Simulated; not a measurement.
**GaCCl (singlet): correlated methods under varied settings at a displaced geometry (v1)**

What do other methods and options give for GaCCl (singlet) at this geometry, and how long do they take?

Computed with an electronic-structure code, Gaussian basis. Level: the settings change from run to run.

15 further runs of the same task are left out: 2 for a known fault of the program, 7 that didn't finish, 6 set aside as unsound or not needed.

## Step 1: The geometry

The geometry is a PBE0/def2-TZVP stationary point (not a proven minimum) with its atoms shifted at random (size 0.040 Å). No spin-orbit coupling is included. The filled d shell of Ga may be among the frozen orbitals whatever the setting's name suggests; the logs give the count.

3 atoms, charge 0, spin multiplicity 1.

Atoms are counted from 1 here; the program's logs count them from 0.

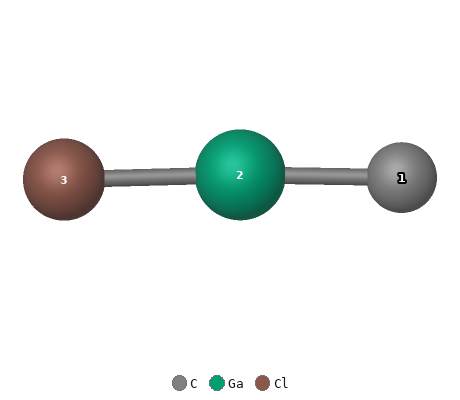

The structure; carbon grey, gallium teal, chlorine brown; atoms are numbered from 1 in the order of the file.

As a file:

```mol
CClGa
  3D, bonds by distance, orders not assigned

  3  2  0  0  0  0  0  0  0  0999 V2000
   -0.0154   -0.0090   -1.9646 C   0  0
   -0.0163   -0.0252   -0.0577 Ga  0  0
    0.0317    0.0342    2.0223 Cl  0  0
  1  2  8  0
  2  3  8  0
M  END
```

## Step 2: HF/cc-pVDZ

Contents of in.yaml:

```yaml
crystal:
  periodic: [false, false, false]
  atoms:
    - {symbol: C, position_ang: [-0.015433, -0.009008, -1.964594]}
    - {symbol: Ga, position_ang: [-0.016266, -0.025151, -0.057747]}
    - {symbol: Cl, position_ang: [0.031698, 0.034159, 2.022340]}
basis:
  gaussian: {orbitals: cc-pVDZ, point_charges: [{charge: 1.00, position_ang: [3.037, -0.447, -0.390]}]}
magnetization: {spin_polarized: true, initial_magnetization: 0}
hamiltonian: {xc: hf}
scf: {lower_state_search: full}
output: {orbitals: {seedname: orbitals}}
```

On the command line:

```console
$ dft run in.yaml --threads 1 --pin off --events-out ev --progress --plain --max-ram 2393MiB
```

Log:

```text
Functional definition: HF
  name "HF"
  cite "Fock, Z. Phys. 61, 126 (1930) doi:10.1007/BF01340294"
  parent pbe
  exchange = exact_x
  correlation = 0
653 factors; integrals over basis functions are off by at most 5.1e-4 eV
mean field evaluation 1: about -65862.4822 eV, gradient 8.8e0 eV
mean field evaluation 2: about -65862.4900 eV, gradient 8.8e0 eV
mean field evaluation 4: about -65863.2079 eV, gradient 1.2e0 eV
mean field evaluation 8: about -65863.2623 eV, gradient 2.2e-1 eV
mean field evaluation 16: about -65863.4044 eV, gradient 9.5e-1 eV
mean field evaluation 32: about -65864.2797 eV, gradient 2.2e-5 eV
mean field evaluation 64: about -65863.6113 eV, gradient 1.1e-1 eV
mean field evaluation 96: about -65864.1545 eV, gradient 3.5e0 eV
mean field evaluation 128: about -65862.1062 eV, gradient 5.3e0 eV
mean field evaluation 160: about -65863.8266 eV, gradient 1.3e0 eV
mean field evaluation 192: about -65863.2381 eV, gradient 1.1e0 eV
mean field evaluation 224: about -65863.7282 eV, gradient 6.5e-1 eV
mean field evaluation 256: about -65862.7555 eV, gradient 5.3e0 eV
mean field evaluation 288: about -65859.4941 eV, gradient 1.4e1 eV
mean field evaluation 320: about -65863.2658 eV, gradient 8.2e-3 eV
mean field evaluation 352: about -65864.1680 eV, gradient 1.8e0 eV
mean field evaluation 384: about -65863.4823 eV, gradient 5.7e0 eV
mean field evaluation 416: about -65863.6169 eV, gradient 3.0e-1 eV
mean field -65864.27966027 eV, -2420.4676331027 hartree, gradient 9.0e-6 eV, S^2 1.343086; 10 other end points of the search recorded, 0 dependent functions left out
reference -65864.27966027 eV, -2420.4676331027 hartree; 27, 27 occupied and 32, 32 virtual orbitals, 653 factors
Total energy: -65864.27966027 eV, -2420.4676331027 hartree
```

Wall time 10 s (1 thread of Intel Xeon Platinum 8488C, shared host).

From the report: ⟨S²⟩ of the determinant 1.343 (pure singlet: 0.00). The determinant is far from a pure spin state, so its energy mixes those of several spin states (harmless only where they are near-degenerate, as at dissociation).

## Step 3: HF/cc-pVDZ

Changes to in.yaml since step 2:

```diff
@@ -7,4 +7,4 @@
 basis:
-  gaussian: {orbitals: cc-pVDZ, point_charges: [{charge: 1.00, position_ang: [3.037, -0.447, -0.390]}]}
-magnetization: {spin_polarized: true, initial_magnetization: 0}
+  gaussian: {orbitals: cc-pVDZ, point_charges: [{charge: 0.50, position_ang: [4.051, 0.705, -0.551]}]}
+magnetization: {spin_polarized: false}
 hamiltonian: {xc: hf}
```

The command is unchanged.

Log:

```text
Functional definition: HF
  name "HF"
  cite "Fock, Z. Phys. 61, 126 (1930) doi:10.1007/BF01340294"
  parent pbe
  exchange = exact_x
  correlation = 0
653 factors; integrals over basis functions are off by at most 5.1e-4 eV
mean field evaluation 1: about -65862.0270 eV, gradient 1.3e1 eV
mean field evaluation 2: about -65862.1076 eV, gradient 1.4e1 eV
mean field evaluation 4: about -65862.8214 eV, gradient 1.6e0 eV
mean field evaluation 8: about -65862.8543 eV, gradient 2.2e-1 eV
mean field evaluation 16: about -65862.8556 eV, gradient 1.0e-5 eV
mean field evaluation 32: about -65862.7718 eV, gradient 1.8e-1 eV
mean field evaluation 64: about -65849.5460 eV, gradient 1.6e1 eV
mean field evaluation 96: about -65862.8232 eV, gradient 2.8e0 eV
mean field evaluation 128: about -65862.8556 eV, gradient 2.5e-3 eV
mean field -65862.85559233 eV, -2420.4152995712 hartree, gradient 5.2e-6 eV, S^2 0.000000; 3 other end points of the search recorded, 0 dependent functions left out
reference -65862.85559233 eV, -2420.4152995712 hartree; 27, 27 occupied and 32, 32 virtual orbitals, 653 factors
Total energy: -65862.85559233 eV, -2420.4152995712 hartree
```

Run time: 1.6 s. Hardware: 1 thread of Intel Xeon Platinum 8488C, shared host.

## Step 4: MP2 on RHF/cc-pVDZ

Contents of in.yaml:

```yaml
crystal:
  periodic: [false, false, false]
  atoms:
    - {symbol: C, position_ang: [-0.015433, -0.009008, -1.964594]}
    - {symbol: Ga, position_ang: [-0.016266, -0.025151, -0.057747]}
    - {symbol: Cl, position_ang: [0.031698, 0.034159, 2.022340]}
basis:
  gaussian: {orbitals: cc-pVDZ}
magnetization: {spin_polarized: false}
correlation: {method: mp2, electrons: outside_noble_gas}
```

Same command.

Log:

```text
Functional definition: HF
  name "HF"
  cite "Fock, Z. Phys. 61, 126 (1930) doi:10.1007/BF01340294"
  parent pbe
  exchange = exact_x
  correlation = 0
653 factors; integrals over basis functions are off by at most 5.1e-4 eV
mean field evaluation 1: about -65861.9917 eV, gradient 1.4e1 eV
mean field evaluation 2: about -65862.0687 eV, gradient 1.4e1 eV
mean field evaluation 4: about -65862.8060 eV, gradient 1.6e0 eV
mean field evaluation 8: about -65862.8364 eV, gradient 2.0e-1 eV
mean field evaluation 16: about -65862.8375 eV, gradient 3.1e-6 eV
mean field evaluation 32: about -65862.8377 eV, gradient 1.4e-3 eV
mean field evaluation 64: about -65854.7676 eV, gradient 2.5e1 eV
mean field evaluation 96: about -65836.1593 eV, gradient 4.4e1 eV
mean field evaluation 128: about -65862.8378 eV, gradient 1.2e-2 eV
mean field evaluation 160: about -65862.8375 eV, gradient 1.2e-6 eV
mean field evaluation 192: about -65862.8375 eV, gradient 4.9e-3 eV
mean field -65862.83801883 eV, -2420.4146537568 hartree, gradient 2.5e-6 eV, S^2 0.000000; 9 other end points of the search recorded, 0 dependent functions left out; unrestricted orbitals would lower it
unrestricted determinant -65864.09996411 eV, -2420.4610293906 hartree, S^2 1.0095
20 core orbitals not correlated: weight in the atoms' cores, before any rotation towards them, 0.964 or more for the frozen orbitals, at most 0.033 for the correlated occupied ones
reference -65862.83801883 eV, -2420.4146537568 hartree; 7, 7 occupied and 32, 32 virtual orbitals, 653 factors
second order -7.80461303 eV of doubles, -0.00000000 eV of singles
Total energy: -65870.64263185 eV, -2420.7014679953 hartree
```

Wall time 6.5 s (1 thread of Intel Xeon Platinum 8488C, shared host).

## Step 5: NEVPT2(2,3)/cc-pVDZ

Changes to in.yaml since step 4:

```diff
@@ -8,3 +8,3 @@
   gaussian: {orbitals: cc-pVDZ}
-magnetization: {spin_polarized: false}
-correlation: {method: mp2, electrons: outside_noble_gas}
+correlation: {method: sc_nevpt2, electrons: outside_noble_gas, active_space: {window: {electrons: 2, orbitals: 3}}}
+output: {forces: true}
```

The command is unchanged.

Log:

```text
Functional definition: HF
  name "HF"
  cite "Fock, Z. Phys. 61, 126 (1930) doi:10.1007/BF01340294"
  parent pbe
  exchange = exact_x
  correlation = 0
653 factors; integrals over basis functions are off by at most 5.1e-4 eV
mean field evaluation 1: about -65861.9917 eV, gradient 1.4e1 eV
mean field evaluation 2: about -65862.0687 eV, gradient 1.4e1 eV
mean field evaluation 4: about -65862.8060 eV, gradient 1.6e0 eV
mean field evaluation 8: about -65862.8364 eV, gradient 2.0e-1 eV
mean field evaluation 16: about -65862.8375 eV, gradient 3.1e-6 eV
mean field evaluation 32: about -65862.8377 eV, gradient 1.4e-3 eV
mean field evaluation 64: about -65854.7676 eV, gradient 2.5e1 eV
mean field evaluation 96: about -65836.1593 eV, gradient 4.4e1 eV
mean field evaluation 128: about -65862.8378 eV, gradient 1.2e-2 eV
mean field evaluation 160: about -65862.8375 eV, gradient 1.2e-6 eV
mean field evaluation 192: about -65862.8375 eV, gradient 4.9e-3 eV
mean field -65862.83801883 eV, -2420.4146537568 hartree, gradient 2.5e-6 eV, S^2 0.000000; 9 other end points of the search recorded, 0 dependent functions left out; unrestricted orbitals would lower it
reference -65862.83801883 eV, -2420.4146537568 hartree; 27, 27 occupied and 32, 32 virtual orbitals, 653 factors
state -65863.66117289 eV, -2420.4449041108 hartree
state -65863.66117289 eV, -2420.4449041108 hartree; corrected -65870.58725441 eV, -2420.6994329119 hartree
state -65863.65384309 eV, -2420.4446347457 hartree
state -65863.65384309 eV, -2420.4446347457 hartree; corrected -65871.00258995 eV, -2420.7146962115 hartree
state -65863.65384309 eV, -2420.4446347457 hartree; corrected -65871.00258995 eV, -2420.7146962115 hartree
state -65863.59321937 eV, -2420.4424068648 hartree
state -65863.59321937 eV, -2420.4424068648 hartree; corrected -65870.68612595 eV, -2420.7030663738 hartree
state -65863.65384309 eV, -2420.4446347457 hartree; corrected -65871.00258995 eV, -2420.7146962115 hartree
state -65863.63564486 eV, -2420.4439659729 hartree
state -65863.63564486 eV, -2420.4439659729 hartree; corrected -65870.81914525 eV, -2420.7079547430 hartree
state -65863.65384309 eV, -2420.4446347457 hartree; corrected -65871.00258995 eV, -2420.7146962115 hartree
1 active orbitals were swapped for others, from the solution at -65863.59311708 eV, -2420.4424031057 hartree to that at -65863.63555597 eV, -2420.4439627062 hartree; typed "places" are swapped only where nearly empty or full, and so, without "given_window_search", are "orbital_numbers", "shells" and a window whose orbitals a file names under [Active]
the orbitals are reached from a further start. From the first start the search ends at -65863.63555597 eV, -2420.4439627062 hartree
the calculation of the forces begins
WARN: the results are in doubt because another end's mean lies 0.007 eV lower, and its corrected mean 0.415 eV higher
Total energy: -65871.00258995 eV, -2420.7146962115 hartree
Atom 0 at    -0.015433    -0.009008    -1.964594 Å, force    -0.020798    -0.026419    -0.811909 eV/Å
Atom 1 at    -0.016266    -0.025151    -0.057747 Å, force     0.006825     0.015682    -0.635031 eV/Å
Atom 2 at     0.031698     0.034159     2.022340 Å, force     0.013973     0.010737     1.446939 eV/Å
Dipole moment:    -0.011396    -0.020670     0.351508 e Å
In doubt: another end's mean lies 0.007 eV lower, and its corrected mean 0.415 eV higher
```

It took 29 s on 1 thread of Intel Xeon Platinum 8488C, shared host.

From the report: 5 determinants; active occupations 1.50, 0.45, 0.05. Mind the lines of doubt at the end of the log.

## Step 6: CISD/cc-pVDZ

Changes to in.yaml since step 5:

```diff
@@ -8,3 +8,3 @@
   gaussian: {orbitals: cc-pVDZ}
-correlation: {method: sc_nevpt2, electrons: outside_noble_gas, active_space: {window: {electrons: 2, orbitals: 3}}}
-output: {forces: true}
+correlation: {active_space: {ras: {orbitals: [12, 0, 32], electrons: 24, max_holes: 2, max_particles: 2}, fixed_orbitals: true}}
+accuracy: high
```

Launched as before.

Log:

```text
Functional definition: HF
  name "HF"
  cite "Fock, Z. Phys. 61, 126 (1930) doi:10.1007/BF01340294"
  parent pbe
  exchange = exact_x
  correlation = 0
1209 factors; integrals over basis functions are off by at most 4.4e-9 eV
mean field evaluation 1: about -65861.9664 eV, gradient 1.4e1 eV
mean field evaluation 2: about -65862.0617 eV, gradient 1.4e1 eV
mean field evaluation 4: about -65862.8050 eV, gradient 1.6e0 eV
mean field evaluation 8: about -65862.8366 eV, gradient 2.1e-1 eV
mean field evaluation 16: about -65862.8378 eV, gradient 7.0e-7 eV
mean field evaluation 32: about -65862.8359 eV, gradient 7.4e-1 eV
mean field evaluation 64: about -65862.8378 eV, gradient 5.6e-7 eV
mean field evaluation 96: about -65862.7943 eV, gradient 2.0e0 eV
mean field evaluation 128: about -65862.8382 eV, gradient 5.5e-2 eV
mean field evaluation 160: about -65862.5859 eV, gradient 7.5e0 eV
mean field evaluation 192: about -65862.8378 eV, gradient 9.7e-6 eV
mean field evaluation 224: about -65862.8378 eV, gradient 4.4e-8 eV
mean field -65862.83823920 eV, -2420.4146618555 hartree, gradient 1.8e-8 eV, S^2 0.000000; 9 other end points of the search recorded, 0 dependent functions left out
reference -65862.83823920 eV, -2420.4146618555 hartree; 27, 27 occupied and 32, 32 virtual orbitals, 1209 factors
state -65871.07801100 eV, -2420.7174678839 hartree
Total energy: -65871.07801100 eV, -2420.7174678839 hartree
```

It took 14 s on 1 thread of Intel Xeon Platinum 8488C, shared host.

From the report: 109,117 determinants.

## Step 7: CCSD on UHF/def2-SVP

Contents of in.yaml:

```yaml
crystal:
  periodic: [false, false, false]
  atoms:
    - {symbol: C, position_ang: [-0.015433, -0.009008, -1.964594]}
    - {symbol: Ga, position_ang: [-0.016266, -0.025151, -0.057747]}
    - {symbol: Cl, position_ang: [0.031698, 0.034159, 2.022340]}
basis:
  gaussian: {orbitals: def2-SVP}
magnetization: {spin_polarized: true, initial_magnetization: 0}
correlation: {method: ccsd, electrons: outside_noble_gas}
accuracy: high
scf: {lower_state_search: light}
```

Launched as before.

Log:

```text
Functional definition: HF
  name "HF"
  cite "Fock, Z. Phys. 61, 126 (1930) doi:10.1007/BF01340294"
  parent pbe
  exchange = exact_x
  correlation = 0
1140 factors; integrals over basis functions are off by at most 5.9e-9 eV
mean field evaluation 1: about -65850.9959 eV, gradient 1.0e1 eV
mean field evaluation 2: about -65851.0194 eV, gradient 1.0e1 eV
mean field evaluation 4: about -65851.7824 eV, gradient 1.6e0 eV
mean field evaluation 8: about -65851.8149 eV, gradient 1.8e-2 eV
mean field evaluation 16: about -65852.0181 eV, gradient 1.3e0 eV
mean field evaluation 32: about -65853.0401 eV, gradient 1.8e-4 eV
mean field evaluation 64: about -65853.0401 eV, gradient 8.1e-5 eV
mean field evaluation 96: about -65853.0401 eV, gradient 1.2e-2 eV
mean field evaluation 128: about -65851.8101 eV, gradient 2.8e-1 eV
mean field evaluation 160: about -65853.0328 eV, gradient 3.3e-1 eV
mean field evaluation 192: about -65853.0360 eV, gradient 9.3e-2 eV
mean field evaluation 224: about -65844.3535 eV, gradient 2.0e1 eV
mean field evaluation 256: about -65853.0310 eV, gradient 1.4e0 eV
mean field evaluation 288: about -65849.4807 eV, gradient 8.7e0 eV
mean field evaluation 320: about -65851.9247 eV, gradient 7.6e-1 eV
mean field evaluation 352: about -65852.0042 eV, gradient 5.8e0 eV
mean field evaluation 384: about -65852.6572 eV, gradient 1.4e0 eV
mean field evaluation 416: about -65852.7717 eV, gradient 1.1e0 eV
mean field evaluation 448: about -65851.8381 eV, gradient 2.9e-2 eV
mean field evaluation 480: about -65853.0401 eV, gradient 1.2e-3 eV
mean field evaluation 512: about -65852.0947 eV, gradient 8.5e-3 eV
mean field evaluation 544: about -65852.1076 eV, gradient 5.3e-3 eV
mean field evaluation 576: about -65851.7727 eV, gradient 1.7e0 eV
mean field evaluation 608: about -65851.1241 eV, gradient 9.2e-2 eV
mean field evaluation 640: about -65850.4223 eV, gradient 5.8e-2 eV
mean field evaluation 672: about -65850.2456 eV, gradient 3.8e0 eV
mean field evaluation 704: about -65848.0423 eV, gradient 4.8e-2 eV
mean field evaluation 736: about -65849.2927 eV, gradient 1.4e-3 eV
mean field evaluation 768: about -65853.0401 eV, gradient 4.7e-4 eV
mean field evaluation 800: about -65851.1001 eV, gradient 1.2e-4 eV
mean field evaluation 832: about -65850.4301 eV, gradient 4.3e-1 eV
mean field evaluation 864: about -65850.4227 eV, gradient 2.6e-2 eV
mean field evaluation 896: about -65847.4352 eV, gradient 1.7e0 eV
mean field evaluation 928: about -65846.2278 eV, gradient 9.1e0 eV
mean field evaluation 960: about -65851.1097 eV, gradient 2.1e-1 eV
mean field evaluation 992: about -65843.9343 eV, gradient 1.9e1 eV
mean field evaluation 1024: about -65847.9873 eV, gradient 1.9e1 eV
mean field evaluation 1056: about -65851.0903 eV, gradient 8.2e0 eV
mean field evaluation 1088: about -65847.4711 eV, gradient 4.1e-4 eV
mean field evaluation 1120: about -65851.1000 eV, gradient 7.6e-2 eV
mean field evaluation 1152: about -65850.4213 eV, gradient 3.8e-2 eV
mean field evaluation 1184: about -65849.2831 eV, gradient 5.5e-3 eV
mean field evaluation 1216: about -65851.7110 eV, gradient 1.7e0 eV
mean field evaluation 1248: about -65851.1048 eV, gradient 1.4e-1 eV
mean field evaluation 1280: about -65846.7565 eV, gradient 1.1e1 eV
mean field evaluation 1312: about -65850.7243 eV, gradient 6.1e0 eV
mean field evaluation 1344: about -65848.3986 eV, gradient 1.3e1 eV
mean field evaluation 1376: about -65849.2831 eV, gradient 6.2e-4 eV
mean field evaluation 1408: about -65848.6192 eV, gradient 2.1e-1 eV
mean field evaluation 1440: about -65851.1001 eV, gradient 5.5e-3 eV
mean field evaluation 1472: about -65849.2927 eV, gradient 2.9e-2 eV
mean field evaluation 1504: about -65851.0651 eV, gradient 1.7e-1 eV
mean field -65853.04012935 eV, -2420.0545879597 hartree, gradient 1.5e-10 eV, S^2 1.006421; 27 other end points of the search recorded, 0 dependent functions left out
determinant -65853.04012935 eV, -2420.0545879597 hartree, with singles and doubles -65861.25972297 eV, -2420.3566524537 hartree
determinant -65852.10759706 eV, -2420.0203180303 hartree, with singles and doubles -65860.43512236 eV, -2420.3263489404 hartree
determinant -65852.09473178 eV, -2420.0198452401 hartree, with singles and doubles -65860.43817908 eV, -2420.3264612726 hartree
determinant -65851.83819258 eV, -2420.0104175983 hartree, with singles and doubles -65860.54253079 eV, -2420.3302961275 hartree
determinant -65851.81542430 eV, -2420.0095808794 hartree, with singles and doubles -65860.56488023 eV, -2420.3311174542 hartree
determinant -65851.81491152 eV, -2420.0095620350 hartree, with singles and doubles -65860.56470077 eV, -2420.3311108592 hartree
determinant -65851.12481804 eV, -2419.9842015675 hartree, with singles and doubles -65859.55401018 eV, -2420.2939686650 hartree
determinant -65851.10007892 eV, -2419.9832924214 hartree, with singles and doubles -65859.56615981 eV, -2420.2944151557 hartree
determinant -65851.09945895 eV, -2419.9832696382 hartree, with singles and doubles -65859.57493425 eV, -2420.2947376104 hartree
determinant -65850.42283768 eV, -2419.9584042652 hartree, with singles and doubles -65858.32227136 eV, -2420.2487030982 hartree
determinant -65850.42142663 eV, -2419.9583524097 hartree, with singles and doubles -65858.31998364 eV, -2420.2486190261 hartree
determinant -65849.99751906 eV, -2419.9427740942 hartree, with singles and doubles -65857.63635623 eV, -2420.2234961823 hartree
20 core orbitals not correlated: weight in the atoms' cores, before any rotation towards them, 0.954 or more for the frozen orbitals, at most 0.041 for the correlated occupied ones
reference -65853.04012935 eV, -2420.0545879597 hartree; 7, 7 occupied and 37, 37 virtual orbitals, 1140 factors
second order -7.27148486 eV of doubles, -0.00000000 eV of singles
cycle   1  -8.22466775 eV  change   -5.1e-3 eV  update   7.5e-3
cycle   2  -8.23083399 eV  change   -6.2e-3 eV  update   6.7e-3
cycle   3  -8.24688173 eV  change   -1.6e-2 eV  update   5.2e-3
cycle   4  -8.24870200 eV  change   -1.8e-3 eV  update   1.9e-3
cycle   5  -8.25213592 eV  change   -3.4e-3 eV  update   6.0e-4
cycle   6  -8.25331736 eV  change   -1.2e-3 eV  update   2.1e-4
cycle   7  -8.25325708 eV  change    6.0e-5 eV  update   7.8e-5
cycle   8  -8.25320498 eV  change    5.2e-5 eV  update   3.8e-5
cycle   9  -8.25320095 eV  change    4.0e-6 eV  update   1.7e-5
cycle  10  -8.25319391 eV  change    7.0e-6 eV  update   1.0e-5
cycle  11  -8.25319884 eV  change   -4.9e-6 eV  update   6.0e-6
cycle  12  -8.25319801 eV  change    8.4e-7 eV  update   4.2e-6
cycle  13  -8.25319786 eV  change    1.5e-7 eV  update   2.8e-6
cycle  14  -8.25319957 eV  change   -1.7e-6 eV  update   1.6e-6
cycle  15  -8.25319940 eV  change    1.7e-7 eV  update   8.8e-7
cycle  16  -8.25319893 eV  change    4.6e-7 eV  update   5.0e-7
cycle  17  -8.25319812 eV  change    8.1e-7 eV  update   2.6e-7
cycle  18  -8.25319791 eV  change    2.1e-7 eV  update   1.3e-7
cycle  19  -8.25319783 eV  change    8.1e-8 eV  update   7.3e-8
cycle  20  -8.25319778 eV  change    5.1e-8 eV  update   5.3e-8
cycle  21  -8.25319781 eV  change   -2.9e-8 eV  update   4.0e-8
cycle  22  -8.25319753 eV  change    2.8e-7 eV  update   1.3e-7
cycle  23  -8.25319748 eV  change    4.4e-8 eV  update   5.4e-8
cycle  24  -8.25319750 eV  change   -1.7e-8 eV  update   3.1e-8
cycle  25  -8.25319752 eV  change   -2.0e-8 eV  update   1.8e-8
cycle  26  -8.25319753 eV  change   -8.5e-9 eV  update   9.5e-9
cycle  27  -8.25319753 eV  change   -2.4e-9 eV  update   5.7e-9
cycle  28  -8.25319754 eV  change   -3.1e-9 eV  update   3.9e-9
cycle  29  -8.25319754 eV  change   -4.0e-9 eV  update   2.6e-9
cycle  30  -8.25319754 eV  change   -3.7e-9 eV  update   1.6e-9
cycle  31  -8.25319754 eV  change   -1.7e-9 eV  update  8.7e-10
cycle  32  -8.25319755 eV  change  -6.1e-10 eV  update  4.7e-10
WARN: the results are in doubt because among natural orbitals full CI differs from the method by +0.679 eV
Total energy: -65861.29332689 eV, -2420.3578873753 hartree
In doubt: among natural orbitals full CI differs from the method by +0.679 eV
```

Run time: 67 s. Hardware: 1 thread of Intel Xeon Platinum 8488C, shared host; peak memory 0.28 GiB.

From the report: ⟨S²⟩ of the determinant 1.006 (pure singlet: 0.00); correlation -8.2532 eV; T1 0.026; largest double amplitude 0.09. The determinant is far from a pure spin state, so its energy mixes those of several spin states (harmless only where they are near-degenerate, as at dissociation). The program marks this result as in doubt; its last lines say why.

[end of part 1 of 2]
